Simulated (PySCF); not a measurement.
# TlBr (SMILES [Br][Tl]) at PBE/ANO-RCC-MB (sfX2C)

What is the vertical ionisation energy of TlBr at PBE/ANO-RCC-MB (sfX2C)? The job is set up through a Python script.

The calculation is run with PySCF 2.14.0.

### 1 The molecule

The species is TlBr (2 atoms), meant as a singlet with charge 0. SMILES: `[Br][Tl]`. Geometry: the measured bond length.

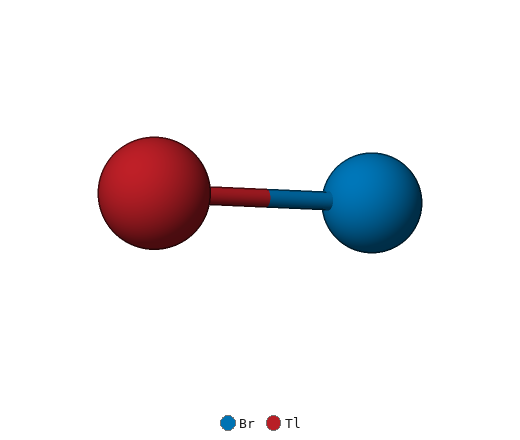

Viewed from a chosen angle; bromine blue, thallium red.

### 2 The energy at PBE/ANO-RCC-MB (sfX2C)

The input, calc.py:

```python
from pyscf import gto, dft

mol = gto.M(
    atom=[
    ('Br', (0.000000, 0.000000, 0.000000)),
    ('Tl', (0.000000, 0.000000, 2.618191)),
],
    basis='ano-rcc-mb',
    charge=0,
    max_memory=1860,
    verbose=4,
)

ks = dft.RKS(mol)
ks.xc = 'pbe'
ks = ks.sfx2c1e()
ks.grids.level = 4
ks.conv_tol = 1e-10
ks.kernel()
if not ks.converged:
    ks = ks.newton().run(ks.mo_coeff, ks.mo_occ)

e_tot = ks.e_tot
print('Final energy', e_tot)
```

Command:

```console
$ OMP_NUM_THREADS=1 python calc.py
```

The log of the run:

```text
PySCF version 2.14.0

[INPUT] num. atoms = 2
[INPUT] num. electrons = 116
[INPUT] charge = 0
[INPUT] spin (= nelec alpha-beta = 2S) = 0
[INPUT] symmetry False subgroup None
[INPUT] Mole.unit = angstrom
[INPUT] Symbol           X                Y                Z      unit          X                Y                Z       unit  Magmom
[INPUT]  1 Br     0.000000000000   0.000000000000   0.000000000000 AA    0.000000000000   0.000000000000   0.000000000000 Bohr   0.0
[INPUT]  2 Tl     0.000000000000   0.000000000000   2.618191000000 AA    0.000000000000   0.000000000000   4.947663931801 Bohr   0.0

nuclear repulsion = 572.99768922825
number of shells = 7
number of NR pGTOs = 381
number of NR cGTOs = 61
basis = ano-rcc-mb
ecp = {}

******** <class 'pyscf.x2c.sfx2c1e.sfX2C1eRKS'> ********
method = sfX2C1eRKS
initial guess = minao
damping factor = 0
level_shift factor = 0
DIIS = <class 'pyscf.scf.diis.CDIIS'>
diis_start_cycle = 1
diis_space = 8
diis_damp = 0
SCF conv_tol = 1e-10
SCF conv_tol_grad = None
SCF max_cycles = 50
direct_scf = True
direct_scf_tol = 1e-13
XC library pyscf.dft.libxc version 7.0.0
    S. Lehtola, C. Steigemann, M. J.T. Oliveira, and M. A.L. Marques.,  SoftwareX 7, 1–5 (2018)
XC functionals = pbe
    J. P. Perdew, K. Burke, and M. Ernzerhof.,  Phys. Rev. Lett. 77, 3865 (1996)
    J. P. Perdew, K. Burke, and M. Ernzerhof.,  Phys. Rev. Lett. 78, 1396 (1997)
    J. P. Perdew, K. Burke, and M. Ernzerhof.,  Phys. Rev. Lett. 77, 3865 (1996)
    J. P. Perdew, K. Burke, and M. Ernzerhof.,  Phys. Rev. Lett. 78, 1396 (1997)
radial grids:
    Treutler-Ahlrichs [JCP 102, 346 (1995); DOI:10.1063/1.469408] (M4) radial grids

becke partition: Becke, JCP 88, 2547 (1988); DOI:10.1063/1.454033
pruning grids: <function nwchem_prune>
grids dens level: 4
symmetrized grids: False
atomic radii adjust function: <function treutler_atomic_radii_adjust>
small_rho_cutoff = 0

******** <class 'pyscf.x2c.sfx2c1e.SpinFreeX2CHelper'> ********
approx = 1e
xuncontract = 1
Set gradient conv threshold to 1e-05
Initial guess from minao.
tot grids = 63144
init E= -22859.5345550249
  HOMO = -0.261299771657284  LUMO = -0.0740373823540002  gap/eV = 5.09567
cycle= 1 E= -22859.4748242857  delta_E= 0.0597  |g|= 0.16  |ddm|= 1.23
  HOMO = -0.165233701930791  LUMO = -0.0931268279797801  gap/eV = 1.96213
cycle= 2 E= -22858.7715278846  delta_E= 0.703  |g|= 1.21  |ddm|= 2.72
  HOMO = -0.208443457682953  LUMO = -0.0967198605273312  gap/eV = 3.04015
cycle= 3 E= -22859.4937519141  delta_E= -0.722  |g|= 0.147  |ddm|= 1.74
  HOMO = -0.227525755276422  LUMO = -0.0945718016986377  gap/eV = 3.61786
cycle= 4 E= -22859.5107760301  delta_E= -0.017  |g|= 0.0108  |ddm|= 0.379
  HOMO = -0.228567911573892  LUMO = -0.0937590415597297  gap/eV = 3.66834
cycle= 5 E= -22859.5108856831  delta_E= -0.00011  |g|= 0.00145  |ddm|= 0.0301
  HOMO = -0.228721807687372  LUMO = -0.0936862275581759  gap/eV = 3.67451
cycle= 6 E= -22859.5108876129  delta_E= -1.93e-06  |g|= 9.95e-05  |ddm|= 0.0045
  HOMO = -0.228732453311665  LUMO = -0.0936770208086811  gap/eV = 3.67505
cycle= 7 E= -22859.5108876221  delta_E= -9.25e-09  |g|= 4.66e-06  |ddm|= 0.000354
  HOMO = -0.228731895886493  LUMO = -0.0936773902092015  gap/eV = 3.67502
cycle= 8 E= -22859.5108876221  delta_E= -1.46e-11  |g|= 3.34e-07  |ddm|= 1.63e-05
  HOMO = -0.228732027528712  LUMO = -0.0936773468214033  gap/eV = 3.67503
Extra cycle  E= -22859.5108876221  delta_E= -3.64e-12  |g|= 6.86e-07  |ddm|= 3.33e-06
converged SCF energy = -22859.5108876221
Final energy -22859.510887622146
```

Wall time 37 s (1 thread of Arm Neoverse V1, shared host); peak memory 0.33 GiB.

### 3 The doublet cation at the same level

The input, input.py:

```python
from pyscf import gto, dft

mol = gto.M(
    atom='Br 0.000000 0.000000 0.000000; Tl 0.000000 0.000000 2.618191',
    basis='ano-rcc-mb',
    verbose=3,
    spin=1,
    charge=1,
    max_memory=1860,
)

calc0 = dft.UKS(mol)
calc0.xc = 'pbe'
calc0 = calc0.sfx2c1e()
calc0.grids.level = 4
calc0.conv_tol = 1e-10
calc0.kernel()
if not calc0.converged:
    calc0 = calc0.newton().run(calc0.mo_coeff, calc0.mo_occ)

e_final = calc0.e_tot
print('E(%s) = %.9f' % ('PBE', e_final))
```

Command:

```console
$ OMP_NUM_THREADS=1 python input.py
```

The log of the run:

```text
WARN: HOMO -0.261299771657293 >= LUMO -0.261299771657292

WARN: HOMO -0.424380502136841 >= LUMO -0.424380502030083

WARN: HOMO -0.475453297095011 >= LUMO -0.475251064494474

converged SCF energy = -22859.1541971216  <S^2> = 0.75107954  2S+1 = 2.0010793
E(PBE) = -22859.154197122
```

Wall time 41 s (1 thread of Arm Neoverse V1, shared host); peak memory 0.33 GiB.

### 4 What came out

At PBE/ANO-RCC-MB (sfX2C):

| quantity | value |
| --- | --- |
| singlet TlBr: total energy | -22859.51089 Eh |
| singlet TlBr: dipole moment | 3.95 D |
| singlet TlBr: HOMO energy | -6.22 eV |
| singlet TlBr: LUMO energy | -2.55 eV |
| singlet TlBr: HOMO–LUMO gap | 3.68 eV |
| doublet cation: total energy | -22859.15420 Eh |
| doublet cation: HOMO energy (highest over α and β) | -13.23 eV |
| doublet cation: LUMO energy (lowest over α and β) | -13.19 eV |
| doublet cation: ⟨S²⟩ | 0.751 |
| vertical ionisation energy (to the doublet cation) | 9.706 eV |

What this shows: The vertical ionisation energy comes to 9.71 eV (224 kcal/mol). −ε(HOMO) before ionisation, 6.22 eV, is 3.48 eV below this ionisation energy. In a minimal basis such a difference can be off by several eV, whatever the method.
